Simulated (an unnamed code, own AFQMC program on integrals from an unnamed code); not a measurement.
# PtH2O (singlet): quantum Monte Carlo beside coupled cluster, def2-SVP

How near does AFQMC come to the top of the ladder for PtH2O (singlet)?

The runs use the unnamed code, Gaussian basis, and an in-house AFQMC program on its integrals; all values are calculated; def2-SVP, frozen cores.

To be run: PBE (unrestricted); r2SCAN (unrestricted); PBE0 (unrestricted); B3LYP (unrestricted); wB97M-V (unrestricted); B2PLYP (unrestricted); CCSD(T) on RHF; CCSD(T) on RHF; CCSD(T) on RHF; Phaseless AFQMC, single-determinant trial on RHF; UHF; CCSD(T) on UHF; Phaseless AFQMC, CISD trial on UHF; Phaseless AFQMC, single-determinant trial on UHF; Free-projection AFQMC, CISD trial on UHF.

2 further runs of the same task are left out: 2 that didn't finish.

### Step 1. The system

The geometry is a PBE0/def2-TZVP stationary point (not a proven minimum). No spin-orbit coupling is included. Elements past krypton take def2 core potentials.

4 atoms, charge 0, spin multiplicity 1.

Atoms are counted from 1 here; the program's logs count them from 0.

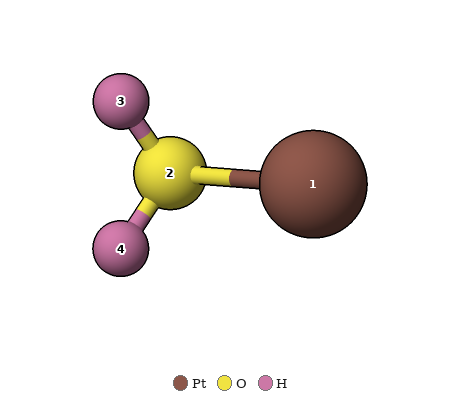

The geometry (platinum brown, oxygen yellow, hydrogen pink); atoms are numbered from 1 in the order of the file.

### Step 2. PBE (unrestricted)

Input file in.yaml:

```yaml
crystal:
  periodic: [false, false, false]
  atoms:
    - {symbol: Pt, position_ang: [0.004818, 0.000000, 0.174084]}
    - {symbol: O, position_ang: [-0.110390, 0.000000, -1.857469]}
    - {symbol: H, position_ang: [0.409891, -0.777259, -2.104556]}
    - {symbol: H, position_ang: [0.409892, 0.777259, -2.104556]}
basis:
  gaussian: {orbitals: def2-SVP}
magnetization: {spin_polarized: true, initial_magnetization: 0}
hamiltonian: {xc: {name: PBE}}
output: {orbitals: {seedname: orbitals}}
```

Run with:

```bash
$ dft run in.yaml --threads 1 --pin off --events-out ev --progress --plain --max-ram 1843MiB
```

What it wrote:

```text
Functional definition: PBE
  name "PBE"
  cite "Perdew, Burke & Ernzerhof, Phys. Rev. Lett. 77, 3865 (1996) doi:10.1103/PhysRevLett.77.3865"
  parent pbe
  parameter kappa = 0.804
  parameter beta = 0.06672455060314922
  exchange = pbe_x(kappa = kappa, mu = beta*pi^2/3)
  correlation = pbe_c(beta = beta)
592 factors; their error is unknown
mean field evaluation 1: about -5316.0558 eV, gradient 3.9e1 eV
mean field evaluation 2: about -5155.9331 eV, gradient 1.6e2 eV
mean field evaluation 4: about -5321.3160 eV, gradient 1.7e1 eV
mean field evaluation 8: about -5322.7770 eV, gradient 1.5e-1 eV
mean field evaluation 16: about -5322.7471 eV, gradient 1.3e-4 eV
mean field evaluation 32: about -5322.5454 eV, gradient 1.2e0 eV
mean field evaluation 64: about -5321.7961 eV, gradient 1.4e0 eV
mean field evaluation 96: about -5322.0610 eV, gradient 6.6e0 eV
mean field evaluation 128: about -5322.7251 eV, gradient 1.4e0 eV
mean field -5322.74711943 eV, -195.6073487516 hartree, gradient 5.2e-6 eV, S^2 0.000000; 9 other end points of the search recorded, 0 dependent functions left out
reference -5322.74715505 eV, -195.6073500607 hartree; 14, 14 occupied and 42, 42 virtual orbitals, 592 factors
Total energy: -5322.74715505 eV, -195.6073500607 hartree
```

Wall time 12 s (1 thread of Arm Neoverse V1, shared host).

From the report: ⟨S²⟩ of the determinant 0.000 (pure singlet: 0.00).

### Step 3. r2SCAN (unrestricted)

Edit in.yaml of step 2 so:

```diff
@@ -10,3 +10,2 @@
 magnetization: {spin_polarized: true, initial_magnetization: 0}
-hamiltonian: {xc: {name: PBE}}
-output: {orbitals: {seedname: orbitals}}
+hamiltonian: {xc: {name: r2SCAN}}
```

The command is unchanged.

What it wrote:

```text
Functional definition: r2SCAN
  name "r2SCAN"
  cite "Furness, Kaplan, Ning, Perdew & Sun, J. Phys. Chem. Lett. 11, 8208 (2020) doi:10.1021/acs.jpclett.0c02405"
  cite "Furness, Kaplan, Ning, Perdew & Sun, J. Phys. Chem. Lett. 11, 9248 (2020) doi:10.1021/acs.jpclett.0c03077"
  parent r2scan
  parameter k0 = 0.174
  parameter k1 = 0.065
  parameter a1 = 4.9479
  exchange = r2scan_x(k0 = k0, k1 = k1, a1 = a1)
  correlation = r2scan_c
592 factors; their error is unknown
mean field evaluation 1: about -5317.7931 eV, gradient 3.6e1 eV
mean field evaluation 2: about -5228.4283 eV, gradient 1.3e2 eV
mean field evaluation 4: about -5323.0126 eV, gradient 1.4e1 eV
mean field evaluation 8: about -5323.9652 eV, gradient 1.3e-1 eV
mean field evaluation 16: about -5323.9354 eV, gradient 2.5e-5 eV
mean field evaluation 32: about -5323.9375 eV, gradient 4.0e-5 eV
mean field evaluation 64: about -5323.0630 eV, gradient 4.0e-3 eV
mean field evaluation 96: about -5323.1553 eV, gradient 1.2e0 eV
mean field evaluation 128: about -5323.9151 eV, gradient 4.4e-1 eV
mean field -5323.93749105 eV, -195.6510941015 hartree, gradient 9.6e-6 eV, S^2 0.084216; 13 other end points of the search recorded, 0 dependent functions left out
reference -5323.93750745 eV, -195.6510947045 hartree; 14, 14 occupied and 42, 42 virtual orbitals, 592 factors
Total energy: -5323.93750745 eV, -195.6510947045 hartree
```

Wall time 43 s (1 thread of Arm Neoverse V1, shared host).

From the report: ⟨S²⟩ of the determinant 0.084 (pure singlet: 0.00).

### Step 4. PBE0 (unrestricted)

Edit in.yaml of step 3 so:

```diff
@@ -10,2 +10,3 @@
 magnetization: {spin_polarized: true, initial_magnetization: 0}
-hamiltonian: {xc: {name: r2SCAN}}
+hamiltonian: {xc: {name: PBE0}}
+output: {orbitals: {seedname: orbitals}}
```

Launched as before.

What it wrote:

```text
Functional definition: PBE0
  name "PBE0"
  cite "Adamo & Barone, J. Chem. Phys. 110, 6158 (1999) doi:10.1063/1.478522"
  cite "Perdew, Burke & Ernzerhof, Phys. Rev. Lett. 77, 3865 (1996) doi:10.1103/PhysRevLett.77.3865"
  parent pbe
  parameter a = 0.25
  parameter kappa = 0.804
  parameter beta = 0.06672455060314922
  exchange = (1 - a)*pbe_x(kappa = kappa, mu = beta*pi^2/3) + a*exact_x
  correlation = pbe_c(beta = beta)
558 factors; integrals over basis functions are off by at most 8.3e-4 eV
mean field evaluation 1: about -5315.9436 eV, gradient 3.3e1 eV
mean field evaluation 2: about -5298.4029 eV, gradient 7.3e1 eV
mean field evaluation 4: about -5321.0573 eV, gradient 4.4e0 eV
mean field evaluation 8: about -5321.2525 eV, gradient 2.2e-1 eV
mean field evaluation 16: about -5321.2527 eV, gradient 1.0e-3 eV
mean field evaluation 32: about -5321.2487 eV, gradient 1.1e-1 eV
mean field -5321.25275000 eV, -195.5524316879 hartree, gradient 6.6e-6 eV, S^2 0.000000; 3 other end points of the search recorded, 0 dependent functions left out
reference -5321.25277718 eV, -195.5524326866 hartree; 14, 14 occupied and 42, 42 virtual orbitals, 558 factors
Total energy: -5321.25277718 eV, -195.5524326866 hartree
```

It took 6.5 s on 1 thread of Arm Neoverse V1, shared host.

From the report: ⟨S²⟩ of the determinant 0.000 (pure singlet: 0.00).

### Step 5. B3LYP (unrestricted)

Edit in.yaml of step 4 so:

```diff
@@ -10,3 +10,2 @@
 magnetization: {spin_polarized: true, initial_magnetization: 0}
-hamiltonian: {xc: {name: PBE0}}
-output: {orbitals: {seedname: orbitals}}
+hamiltonian: {xc: {name: B3LYP}}
```

The command is unchanged.

What it wrote:

```text
Functional definition: B3LYP
  name "B3LYP"
  cite "Stephens, Devlin, Chabalowski & Frisch, J. Phys. Chem. 98, 11623 (1994) doi:10.1021/j100096a001"
  cite "Becke, Phys. Rev. A 38, 3098 (1988) doi:10.1103/PhysRevA.38.3098"
  cite "Lee, Yang & Parr, Phys. Rev. B 37, 785 (1988) doi:10.1103/PhysRevB.37.785"
  cite "Vosko, Wilk & Nusair, Can. J. Phys. 58, 1200 (1980) doi:10.1139/p80-159"
  parameter a0 = 0.2
  parameter ax = 0.72
  parameter ac = 0.81
  exchange = (1 - a0 - ax)*slater_x + ax*b88_x + a0*exact_x
  correlation = (1 - ac)*vwn_rpa_c + ac*lyp_c
558 factors; integrals over basis functions are off by at most 8.3e-4 eV
mean field evaluation 1: about -5319.1037 eV, gradient 3.6e1 eV
mean field evaluation 2: about -5292.4092 eV, gradient 8.7e1 eV
mean field evaluation 4: about -5324.7174 eV, gradient 6.6e0 eV
mean field evaluation 8: about -5324.9987 eV, gradient 1.7e-1 eV
mean field evaluation 16: about -5324.9989 eV, gradient 6.3e-4 eV
mean field evaluation 32: about -5324.4034 eV, gradient 6.0e0 eV
mean field -5324.99887267 eV, -195.6900991567 hartree, gradient 1.0e-5 eV, S^2 0.000000; 3 other end points of the search recorded, 0 dependent functions left out
reference -5324.99906979 eV, -195.6901064007 hartree; 14, 14 occupied and 42, 42 virtual orbitals, 558 factors
Total energy: -5324.99906979 eV, -195.6901064007 hartree
```

Wall time 6 s (1 thread of Arm Neoverse V1, shared host).

From the report: ⟨S²⟩ of the determinant 0.000 (pure singlet: 0.00).

### Step 6. wB97M-V (unrestricted)

Edit in.yaml of step 5 so:

```diff
@@ -10,2 +10,3 @@
 magnetization: {spin_polarized: true, initial_magnetization: 0}
-hamiltonian: {xc: {name: B3LYP}}
+hamiltonian: {xc: {name: wB97M-V}}
+output: {orbitals: {seedname: orbitals}}
```

Same command.

What it wrote:

```text
Functional definition: wB97M-V
  name "wB97M-V"
  cite "Mardirossian & Head-Gordon, J. Chem. Phys. 144, 214110 (2016) doi:10.1063/1.4952647"
  cite "Becke, J. Chem. Phys. 107, 8554 (1997) doi:10.1063/1.475007"
  cite "Vydrov & Van Voorhis, J. Chem. Phys. 133, 244103 (2010) doi:10.1063/1.3521275"
  # Of w^i u^j: cxij and so on, Table III.
  parameter omega = 0.3/bohr
  parameter cx = 0.15
  parameter cx01 = 1.007
  parameter cx10 = 0.259
  parameter css00 = 0.443
  parameter css04 = -1.437
  parameter css10 = -4.535
  parameter css20 = -3.390
  parameter css43 = 4.278
  parameter cos00 = 1.000
  parameter cos10 = 1.358
  parameter cos20 = 2.924
  parameter cos21 = -8.812
  parameter cos60 = -1.390
  parameter cos61 = 9.142
  parameter b = 6.0
  parameter c = 0.01
  gx(w, u) = 1 - cx + cx01*u + cx10*w
  gss(w, u) = css00 + css04*u^4 + css10*w + css20*w^2 + css43*w^4*u^3
  gos(w, u) = cos00 + cos10*w + (cos20 + cos21*u)*w^2 + (cos60 + cos61*u)*w^6
  exchange = spin_sum(e_x_unif_sr(omega)*gx(b97_w, b97_u_x)) + cx*exact_x_sr(omega) + exact_x_lr(omega)
  correlation = spin_sum(e_c_pw_mod_same_spin*gss(b97_w, b97_u_same))
      + integral(e_c_pw_mod_opposite_spin*gos(b97_w_opposite, b97_u_opposite)) + vv10(b, c)
558 factors; integrals over basis functions are off by at most 8.3e-4 eV
142 factors; integrals over basis functions are off by at most 2.5e-5 eV
mean field evaluation 1: about -5316.0799 eV, gradient 2.8e1 eV
mean field evaluation 2: about -5315.0089 eV, gradient 3.6e1 eV
mean field evaluation 4: about -5320.3230 eV, gradient 1.7e0 eV
mean field evaluation 8: about -5320.4103 eV, gradient 2.3e-1 eV
mean field evaluation 16: about -5320.4125 eV, gradient 7.3e-3 eV
mean field evaluation 32: about -5320.4125 eV, gradient 2.9e-5 eV
mean field -5320.41254974 eV, -195.5215548978 hartree, gradient 9.4e-6 eV, S^2 0.000000; 3 other end points of the search recorded, 0 dependent functions left out
reference -5320.41259305 eV, -195.5215564893 hartree; 14, 14 occupied and 42, 42 virtual orbitals, 558 factors
Total energy: -5320.41259305 eV, -195.5215564893 hartree
```

It took 23 s on 1 thread of Arm Neoverse V1, shared host.

From the report: ⟨S²⟩ of the determinant 0.000 (pure singlet: 0.00).

### Step 7. B2PLYP (unrestricted)

Edit in.yaml of step 6 so:

```diff
@@ -10,3 +10,3 @@
 magnetization: {spin_polarized: true, initial_magnetization: 0}
-hamiltonian: {xc: {name: wB97M-V}}
-output: {orbitals: {seedname: orbitals}}
+hamiltonian: {xc: {name: B2PLYP}}
+correlation: {electrons: outside_noble_gas}
```

Same command.

What it wrote:

```text
Functional definition: B2PLYP
  name "B2PLYP"
  cite "Grimme, J. Chem. Phys. 124, 034108 (2006) doi:10.1063/1.2148954"
  cite "Becke, Phys. Rev. A 38, 3098 (1988) doi:10.1103/PhysRevA.38.3098"
  cite "Lee, Yang & Parr, Phys. Rev. B 37, 785 (1988) doi:10.1103/PhysRevB.37.785"
  parameter a = 0.53
  parameter c = 0.27
  exchange = (1 - a)*b88_x + a*exact_x
  correlation = (1 - c)*lyp_c + c*(mp2_os + mp2_ss)
558 factors; integrals over basis functions are off by at most 8.3e-4 eV
mean field evaluation 1: about -5306.6718 eV, gradient 3.0e1 eV
mean field evaluation 2: about -5306.7314 eV, gradient 3.0e1 eV
mean field evaluation 4: about -5311.0769 eV, gradient 4.3e0 eV
mean field evaluation 8: about -5311.1626 eV, gradient 2.5e-1 eV
mean field evaluation 16: about -5311.1639 eV, gradient 2.7e-3 eV
mean field evaluation 32: about -5311.1960 eV, gradient 2.0e-1 eV
mean field evaluation 64: about -5311.1882 eV, gradient 7.1e-1 eV
mean field -5311.19761198 eV, -195.1829121810 hartree, gradient 2.9e-6 eV, S^2 0.316091; 8 other end points of the search recorded, 0 dependent functions left out
5 core orbitals not correlated: weight in the atoms' cores, before any rotation towards them, 1.000 or more for the frozen orbitals, at most 0.000 for the correlated occupied ones
reference -5311.19773543 eV, -195.1829167178 hartree; 9, 9 occupied and 42, 42 virtual orbitals, 558 factors
second order -14.79998130 eV of doubles, -0.00000000 eV of singles
Total energy: -5315.19373038 eV, -195.3297668237 hartree
```

Wall time 13 s (1 thread of Arm Neoverse V1, shared host).

From the report: ⟨S²⟩ of the determinant 0.316 (pure singlet: 0.00).

### Step 8. CCSD(T) on RHF

Edit in.yaml of step 7 so:

```diff
@@ -9,4 +9,3 @@
   gaussian: {orbitals: def2-SVP}
-magnetization: {spin_polarized: true, initial_magnetization: 0}
-hamiltonian: {xc: {name: B2PLYP}}
-correlation: {electrons: outside_noble_gas}
+magnetization: {spin_polarized: false}
+correlation: {method: ccsd_t, electrons: outside_noble_gas, hamiltonian_folder: ham}
```

Same command.

What it wrote:

```text
Functional definition: HF
  name "HF"
  cite "Fock, Z. Phys. 61, 126 (1930) doi:10.1007/BF01340294"
  parent pbe
  exchange = exact_x
  correlation = 0
558 factors; integrals over basis functions are off by at most 8.3e-4 eV
mean field evaluation 1: about -5283.8717 eV, gradient 3.8e1 eV
mean field evaluation 2: about -5283.8792 eV, gradient 3.8e1 eV
mean field evaluation 4: about -5287.7932 eV, gradient 3.2e0 eV
mean field evaluation 8: about -5287.8582 eV, gradient 2.1e-1 eV
mean field evaluation 16: about -5285.5475 eV, gradient 3.3e1 eV
mean field evaluation 32: about -5283.3441 eV, gradient 2.3e-1 eV
mean field evaluation 64: about -5283.3487 eV, gradient 2.7e-6 eV
mean field evaluation 96: about -5283.3392 eV, gradient 1.7e-1 eV
mean field evaluation 128: about -5283.0858 eV, gradient 1.2e-2 eV
mean field evaluation 160: about -5284.4269 eV, gradient 3.8e0 eV
mean field evaluation 192: about -5283.3468 eV, gradient 2.7e-1 eV
mean field -5287.85978982 eV, -194.3252630359 hartree, gradient 1.1e-6 eV, S^2 0.000000; 2 other end points of the search recorded, 0 dependent functions left out; unrestricted orbitals would lower it
determinant -5287.85978982 eV, -194.3252630359 hartree, with singles and doubles -5300.25047022 eV, -194.7806121418 hartree
determinant -5283.34872853 eV, -194.1594845912 hartree, with singles and doubles -5295.03180805 eV, -194.5888298442 hartree
5 core orbitals not correlated: weight in the atoms' cores, before any rotation towards them, 1.000 or more for the frozen orbitals, at most 0.000 for the correlated occupied ones
reference -5287.85978982 eV, -194.3252630359 hartree; 9, 9 occupied and 42, 42 virtual orbitals, 558 factors
second order -12.50915508 eV of doubles, -0.00000000 eV of singles
cycle   1  -12.39440879 eV  change   -3.7e-3 eV  update   3.2e-3
cycle   2  -12.39477279 eV  change   -3.6e-4 eV  update   2.3e-3
cycle   3  -12.39370834 eV  change    1.1e-3 eV  update   1.7e-3
cycle   4  -12.39341224 eV  change    3.0e-4 eV  update   6.4e-4
cycle   5  -12.39403164 eV  change   -6.2e-4 eV  update   2.6e-4
cycle   6  -12.39427256 eV  change   -2.4e-4 eV  update   1.3e-4
cycle   7  -12.39439297 eV  change   -1.2e-4 eV  update   7.7e-5
cycle   8  -12.39429658 eV  change    9.6e-5 eV  update   5.2e-5
cycle   9  -12.39425604 eV  change    4.1e-5 eV  update   2.8e-5
cycle  10  -12.39430697 eV  change   -5.1e-5 eV  update   1.4e-5
cycle  11  -12.39429888 eV  change    8.1e-6 eV  update   6.6e-6
perturbative correction -0.32717094 eV, -0.0120233104 hartree
Total energy: -5300.58125964 eV, -194.7927684289 hartree
```

Run time: 2.6 s. Hardware: 1 thread of Arm Neoverse V1, shared host.

From the report: correlation -12.7215 eV; T1 0.021; largest double amplitude 0.07.

This run also writes the integrals to the folder ham.

### Step 9. CCSD(T) on RHF

Edit in.yaml of step 8 so:

```diff
@@ -8,4 +8,4 @@
 basis:
-  gaussian: {orbitals: def2-SVP}
+  gaussian: {orbitals: def2-TZVPP}
 magnetization: {spin_polarized: false}
-correlation: {method: ccsd_t, electrons: outside_noble_gas, hamiltonian_folder: ham}
+correlation: {method: ccsd_t, electrons: outside_noble_gas}
```

The command is unchanged.

What it wrote:

```text
Functional definition: HF
  name "HF"
  cite "Fock, Z. Phys. 61, 126 (1930) doi:10.1007/BF01340294"
  parent pbe
  exchange = exact_x
  correlation = 0
748 factors; integrals over basis functions are off by at most 8.8e-4 eV
mean field evaluation 1: about -5286.6517 eV, gradient 4.3e1 eV
mean field evaluation 2: about -5286.6554 eV, gradient 4.3e1 eV
mean field evaluation 4: about -5290.6194 eV, gradient 3.5e0 eV
mean field evaluation 8: about -5290.6851 eV, gradient 6.9e-1 eV
mean field evaluation 16: about -5290.6917 eV, gradient 5.4e-5 eV
mean field evaluation 32: about -5288.8590 eV, gradient 3.0e1 eV
mean field evaluation 64: about -5286.3398 eV, gradient 6.4e0 eV
mean field evaluation 96: about -5286.5694 eV, gradient 4.2e0 eV
mean field evaluation 128: about -5286.3851 eV, gradient 1.5e0 eV
mean field evaluation 160: about -5286.8465 eV, gradient 5.3e0 eV
mean field evaluation 192: about -5286.6700 eV, gradient 1.8e-1 eV
mean field evaluation 224: about -5286.1319 eV, gradient 1.1e-1 eV
mean field -5290.69173413 eV, -194.4293350697 hartree, gradient 2.4e-6 eV, S^2 0.000000; 2 other end points of the search recorded, 0 dependent functions left out; unrestricted orbitals would lower it
determinant -5290.69173413 eV, -194.4293350697 hartree, with singles and doubles -5307.15466089 eV, -195.0343364690 hartree
determinant -5286.39923335 eV, -194.2715885756 hartree, with singles and doubles -5302.28329923 eV, -194.8553172300 hartree
5 core orbitals not correlated: weight in the atoms' cores, before any rotation towards them, 0.999 or more for the frozen orbitals, at most 0.000 for the correlated occupied ones
reference -5290.69173413 eV, -194.4293350697 hartree; 9, 9 occupied and 101, 101 virtual orbitals, 748 factors
second order -17.13513310 eV of doubles, -0.00000000 eV of singles
cycle   1  -16.37810508 eV  change   -6.0e-1 eV  update   1.7e-2
cycle   2  -16.39842331 eV  change   -2.0e-2 eV  update   4.1e-3
cycle   3  -16.39733495 eV  change    1.1e-3 eV  update   2.4e-3
cycle   4  -16.39656563 eV  change    7.7e-4 eV  update   1.0e-3
cycle   5  -16.39670572 eV  change   -1.4e-4 eV  update   6.4e-4
cycle   6  -16.39673230 eV  change   -2.7e-5 eV  update   3.6e-4
cycle   7  -16.39678819 eV  change   -5.6e-5 eV  update   2.4e-4
cycle   8  -16.39680182 eV  change   -1.4e-5 eV  update   1.4e-4
cycle   9  -16.39679709 eV  change    4.7e-6 eV  update   6.3e-5
cycle  10  -16.39677300 eV  change    2.4e-5 eV  update   2.9e-5
cycle  11  -16.39678417 eV  change   -1.1e-5 eV  update   1.9e-5
perturbative correction -0.72909227 eV, -0.0267936467 hartree
Total energy: -5307.81761057 eV, -195.0586994206 hartree
```

Wall time 13 s (1 thread of Arm Neoverse V1, shared host); peak memory 0.4 GiB.

From the report: correlation -17.1259 eV; T1 0.014; largest double amplitude 0.07.

### Step 10. CCSD(T) on RHF

Edit in.yaml of step 9 so:

```diff
@@ -8,3 +8,3 @@
 basis:
-  gaussian: {orbitals: def2-TZVPP}
+  gaussian: {orbitals: "def2-QZVPP.json"}
 magnetization: {spin_polarized: false}
```

Same command.

What it wrote:

```text
Functional definition: HF
  name "HF"
  cite "Fock, Z. Phys. 61, 126 (1930) doi:10.1007/BF01340294"
  parent pbe
  exchange = exact_x
  correlation = 0
1303 factors; integrals over basis functions are off by at most 1.2e-3 eV
mean field evaluation 1: about -5286.7822 eV, gradient 4.4e1 eV
mean field evaluation 2: about -5286.7847 eV, gradient 4.4e1 eV
mean field evaluation 4: about -5290.7441 eV, gradient 3.6e0 eV
mean field evaluation 8: about -5290.8115 eV, gradient 7.1e-1 eV
mean field evaluation 16: about -5290.8192 eV, gradient 4.4e-5 eV
mean field evaluation 32: about -5290.7899 eV, gradient 2.2e0 eV
mean field evaluation 64: about -5286.5190 eV, gradient 2.9e-1 eV
mean field evaluation 96: about -5286.7906 eV, gradient 1.5e0 eV
mean field evaluation 128: about -5286.2880 eV, gradient 2.3e-1 eV
mean field evaluation 160: about -5287.1227 eV, gradient 1.0e-1 eV
mean field evaluation 192: about -5286.5418 eV, gradient 1.5e-1 eV
mean field evaluation 224: about -5286.2811 eV, gradient 1.7e-1 eV
mean field -5290.81919492 eV, -194.4340191672 hartree, gradient 1.4e-6 eV, S^2 0.000000; 2 other end points of the search recorded, 0 dependent functions left out; unrestricted orbitals would lower it
determinant -5290.81919492 eV, -194.4340191672 hartree, with singles and doubles -5308.42304119 eV, -195.0809485853 hartree
determinant -5286.54560052 eV, -194.2769674698 hartree, with singles and doubles -5303.61637293 eV, -194.9043067848 hartree
5 core orbitals not correlated: weight in the atoms' cores, before any rotation towards them, 0.999 or more for the frozen orbitals, at most 0.000 for the correlated occupied ones
reference -5290.81919492 eV, -194.4340191672 hartree; 9, 9 occupied and 191, 191 virtual orbitals, 1303 factors
second order -18.35604768 eV of doubles, -0.00000000 eV of singles
cycle   1  -17.36384187 eV  change    -1.1e0 eV  update   2.2e-2
cycle   2  -17.40537778 eV  change   -4.2e-2 eV  update   5.8e-3
cycle   3  -17.40258707 eV  change    2.8e-3 eV  update   2.7e-3
cycle   4  -17.40047980 eV  change    2.1e-3 eV  update   1.1e-3
cycle   5  -17.40082668 eV  change   -3.5e-4 eV  update   5.2e-4
cycle   6  -17.40093241 eV  change   -1.1e-4 eV  update   3.0e-4
cycle   7  -17.40089585 eV  change    3.7e-5 eV  update   2.0e-4
cycle   8  -17.40094336 eV  change   -4.8e-5 eV  update   1.4e-4
cycle   9  -17.40098099 eV  change   -3.8e-5 eV  update   8.1e-5
cycle  10  -17.40093456 eV  change    4.6e-5 eV  update   3.7e-5
cycle  11  -17.40094840 eV  change   -1.4e-5 eV  update   1.4e-5
perturbative correction -0.89089941 eV, -0.0327399494 hartree
Total energy: -5309.11104273 eV, -195.1062321756 hartree
```

Wall time 5 min (1 thread of Arm Neoverse V1, shared host); peak memory 1.1 GiB.

From the report: correlation -18.2918 eV; T1 0.014; largest double amplitude 0.05.

(Part 1 of 2 ends here.)
